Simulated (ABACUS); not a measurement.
Band-structure run, with input and output: Rb (part 1 of 2)

System: Rb (1 atom in the cell).
Method: Kohn-Sham DFT of a periodic cell, PBEsol, SPMS ONCV 1.0 PBE, no spin polarisation (ABACUS 3.10.1).

The structure derives from an entry of the Crystallography Open Database.

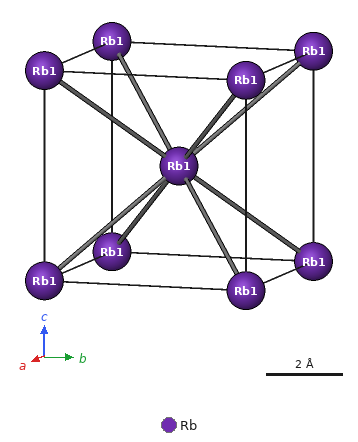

The structure as given in the input (ball-and-stick view of the cell 2 times as large as that of the calculation, set on its symmetry axes, seen slightly off an axis; atoms are numbered from 1 in the order of the input).

## Key numbers

- outcome: converged
- space group (tolerance 0.01 Å): Im-3m (229)
- electrons treated: 9
- free energy: −745.8324 eV
- Fermi energy of the self-consistent step: 2.013 eV
- gap on the k-point mesh: none (metallic)
- pressure: −0.03 GPa
- largest force (length of the vector): under 0.001 eV/Å
- hardware: 4 threads of Intel Xeon (Sapphire Rapids), 16 GiB of memory available, shared host

## Input file
```
INPUT_PARAMETERS
suffix              Rb
calculation         scf
basis_type          pw
pseudo_dir          ./
latname             bcc
symmetry            1
dft_functional      pbesol
ecutwfc             60
pseudo_rcut         10
nspin               1
nbands              15
ks_solver           dav
smearing_method     fd
smearing_sigma      0.00367493
scf_thr             1e-08
scf_nmax            100
mixing_type         broyden
mixing_beta         0.7
cal_force           1
cal_stress          1
out_chg             1
out_pot             2
out_elf             1
```

## File STRU
```
ATOMIC_SPECIES
Rb 85.4678 37_Rb_9_2.8_3.3_pbe_n_v1.0.upf

LATTICE_CONSTANT
10.5919149285

ATOMIC_POSITIONS
Direct

Rb
0.0
1
0.0000000000 0.0000000000 0.0000000000 1 1 1
```

## File KPT
```
K_POINTS
0
Gamma
6 6 6 0 0 0
```

Run as:
```bash
OMP_NUM_THREADS=1 mpirun -np 4 abacus > log
```

## The program's output
```
ABACUS v3.10.1

               Atomic-orbital Based Ab-initio Computation at UStc

 ------------------------------------------------------------------------------------

 READING GENERAL INFORMATION
                           global_out_dir = OUT.Rb/
                           global_in_card = INPUT
                               pseudo_dir = ./
                              orbital_dir =
                                    DSIZE = 4
                                    GSIZE = 1

 READING UNITCELL INFORMATION
                                    ntype = 1
                  lattice constant (Bohr) = 10.5919
              lattice constant (Angstrom) = 5.605

 READING ATOM TYPE 1
                               atom label = Rb
                      L=0, number of zeta = 1
                      L=1, number of zeta = 1
                      L=2, number of zeta = 1
             number of atom for this type = 1

                        TOTAL ATOM NUMBER = 1
DIRECT COORDINATES
    atom                   x                   y                   z     mag                  vx                  vy                  vz
taud_Rb1            0.0000000000        0.0000000000        0.0000000000  0.0000        0.0000000000        0.0000000000        0.0000000000

                          Volume (Bohr^3) = 594.146
                             Volume (A^3) = 88.0433

 Lattice vectors: (Cartesian coordinate: in unit of a_0)
                 +0.5                +0.5                +0.5
                 -0.5                +0.5                +0.5
                 -0.5                -0.5                +0.5
 Reciprocal vectors: (Cartesian coordinate: in unit of 2 pi/a_0)
                   +1                  -0                  +1
                   -1                  +1                  -0
                   +0                  -1                  +1
 The esolver type has been set to : ksdft_pw

                PAO radial cut off (Bohr) = 10

 Read in pseudopotential file is 37_Rb_9_2.8_3.3_pbe_n_v1.0.upf
                     pseudopotential type = NC
          exchange-correlation functional = PBE
                 nonlocal core correction = 1
                        valence electrons = 9
                                     lmax = 2
                           number of zeta = 3
                     number of projectors = 6
                           L of projector = 0
                           L of projector = 0
                           L of projector = 1
                           L of projector = 1
                           L of projector = 2
                           L of projector = 2
 XC functional updated to : pbesol
          exchange-correlation functional = PBESOL
     initial pseudo atomic orbital number = 5

 SETUP THE ELECTRONS NUMBER
            electron number of element Rb = 9
      total electron number of element Rb = 9
            AUTOSET number of electrons:  = 9
                           occupied bands = 5
                                   NBANDS = 15
                                   NLOCAL = 9

%%%%%%%%%%%%%%%%%%%%%%%%%%%%%%%%%%%%%%%%%%%%%%%%%%%%%%%%%%%%%%%%%%%%%%%%%%%%%%%%%%%%%%%%%%%%%%%%%%%%%%%%%%
 Warning: the number of valence electrons in pseudopotential > 1 for Rb: [Kr] 5s1
 Pseudopotentials with additional electrons can yield (more) accurate outcomes, but may be less efficient.
 If you're confident that your chosen pseudopotential is appropriate, you can safely ignore this warning.
%%%%%%%%%%%%%%%%%%%%%%%%%%%%%%%%%%%%%%%%%%%%%%%%%%%%%%%%%%%%%%%%%%%%%%%%%%%%%%%%%%%%%%%%%%%%%%%%%%%%%%%%%%

 SETUP THE PLANE WAVE BASIS
 energy cutoff for charge/potential (unit:Ry) = 240
            fft grid for charge/potential = [ 45, 45, 45 ]
                        fft grid division = [ 1, 1, 1 ]
        big fft grid for charge/potential = [ 45, 45, 45 ]
                                     nbxx = 24300
                                     nrxx = 24300

 SETUP PLANE WAVES FOR CHARGE/POTENTIAL
                    number of plane waves = 37359
                         number of sticks = 1511

 PARALLEL PW FOR CHARGE/POTENTIAL
     PROC   COLUMNS(POT)             PW
        1            378           9341
        2            378           9340
        3            377           9338
        4            378           9340
 --------------- sum -------------------
        4           1511          37359
                            number of |g| = 313
                                  max |g| = 682
                                  min |g| = 2

----------- Double Check Mixing Parameters Begin ------------
mixing_type: broyden
mixing_beta: 0.7
mixing_gg0: 1
mixing_gg0_min: 0.1
mixing_ndim: 8
----------- Double Check Mixing Parameters End ------------

 LATTICE VECTORS: (CARTESIAN COORDINATE: IN UNIT OF A0)
                 +0.5                +0.5                +0.5
                 -0.5                +0.5                +0.5
                 -0.5                -0.5                +0.5
                       right hand lattice = 1
                                   NORM_A = 0.866025
                                   NORM_B = 0.866025
                                   NORM_C = 0.866025
                           ALPHA (DEGREE) = 70.5288
                           BETA  (DEGREE) = 109.471
                           GAMMA (DEGREE) = 70.5288

 The lattice vectors have been changed (STRU_SIMPLE.cif)

(for optimal symmetric configuration:)
                             BRAVAIS TYPE = 2
                     BRAVAIS LATTICE NAME = 02. Cubic I (body-centered)
                                    ibrav = 2
                                    IBRAV = 2
                                  BRAVAIS = BODY CENTERED CUBIC
                       LATTICE CONSTANT A = 1
Original cell was already a primitive cell.
                        ROTATION MATRICES = 48
              PURE POINT GROUP OPERATIONS = 48
                   SPACE GROUP OPERATIONS = 48
                              POINT GROUP = O_h
               POINT GROUP IN SPACE GROUP = O_h

 SETUP K-POINTS
                                    nspin = 1
                   Input type of k points = Monkhorst-Pack(Gamma)
                                   nkstot = 216
                       right hand lattice = 1
(for reciprocal lattice: )
                             BRAVAIS TYPE = 3
                     BRAVAIS LATTICE NAME = 03. Cubic F (face-centered)
                                    ibrav = 3
                       right hand lattice = 1
(for k-lattice: )
                             BRAVAIS TYPE = 3
                     BRAVAIS LATTICE NAME = 03. Cubic F (face-centered)
                                    ibrav = 3
                       right hand lattice = 1
                        ROTATION MATRICES = 48
                               nkstot_ibz = 16
K-POINTS REDUCTION ACCORDING TO SYMMETRY
     IBZ    DIRECT_X    DIRECT_Y    DIRECT_Z  WEIGHT  ibz2bz
       1  0.00000000  0.00000000  0.00000000  0.0046       0
       2  0.16666667  0.16666667  0.00000000  0.0556       1
       3  0.33333333  0.33333333  0.00000000  0.0556       2
       4  0.50000000  0.50000000  0.00000000  0.0278       3
       5  0.16666667  0.33333333  0.16666667  0.1111       8
       6  0.33333333  0.50000000  0.16666667  0.2222       9
       7  0.33333333 -0.33333333  0.33333333  0.0370      16
       8  0.16666667  0.16666667  0.16666667  0.0278      43
       9  0.33333333  0.33333333  0.16666667  0.1111      44
      10  0.50000000  0.50000000  0.16666667  0.0556      45
      11  0.33333333  0.50000000  0.33333333  0.1111      51
      12  0.16666667  0.50000000  0.16666667  0.0370      55
      13  0.33333333 -0.16666667  0.33333333  0.0556      61
      14  0.33333333  0.33333333  0.33333333  0.0278      86
      15  0.50000000  0.50000000  0.33333333  0.0556      87
      16  0.50000000  0.50000000  0.50000000  0.0046     129

                               nkstot now = 16
[... K-POINTS DIRECT COORDINATES: 16 rows ...]

           k-point number in this process = 16
       minimum distributed K point number = 16
[... stars of the k points ...]

[... K-POINTS CARTESIAN COORDINATES: 16 rows ...]

[... K-POINTS DIRECT COORDINATES: 16 rows ...]

 SETUP PLANE WAVES FOR WAVE FUNCTIONS
     energy cutoff for wavefunc (unit:Ry) = 60
              fft grid for wave functions = [ 45, 45, 45 ]
                    number of plane waves = 5979
                         number of sticks = 451

 PARALLEL PW FOR WAVE FUNCTIONS
     PROC   COLUMNS(POT)             PW
        1            113           1495
        2            112           1494
        3            113           1496
        4            113           1494
 --------------- sum -------------------
        4            451           5979

 SETUP NONLOCAL PSEUDOPOTENTIALS IN PLANE WAVE BASIS
 Rb non-local projectors:
 projector 1 L=0
 projector 2 L=0
 projector 3 L=1
 projector 4 L=1
 projector 5 L=2
 projector 6 L=2
      TOTAL NUMBER OF NONLOCAL PROJECTORS = 18

 Init Non-Local PseudoPotential table :
 Init Non-Local-Pseudopotential done.

                                     npwx = 1179

 Make real space PAO into reciprocal space.
       max mesh points in Pseudopotential = 1001
     dq(describe PAO in reciprocal space) = 0.01
                                    max q = 934

 number of pseudo atomic orbitals for Rb is 3
WARNING: norm of atomic wavefunction # 3 of atomic type Rb is 0.98754, renormalized

 -------------------------------------------
 SELF-CONSISTENT
 -------------------------------------------
                                 init_chg = atomic

 PW ALGORITHM --------------- ION=   1  ELEC=   1--------------------------------
 Notice: Threshold on eigenvalues was too large.
 hsover_error=0.09 > DRHO=0.00212113
 Origin diag ethr = 0.01
 New diag ethr = 2.35681e-05

 Density error is 0.00213289354211
                          Error Threshold = 2.35680921968e-05
----------------------------------------------------------
     Energy           Rydberg                 eV
----------------------------------------------------------
 E_KohnSham     -54.8172817918       -745.8273812399
 E_Harris       -55.0838463299       -749.4541778435
 E_Fermi        0.1522479149         2.0714391512
----------------------------------------------------------
```
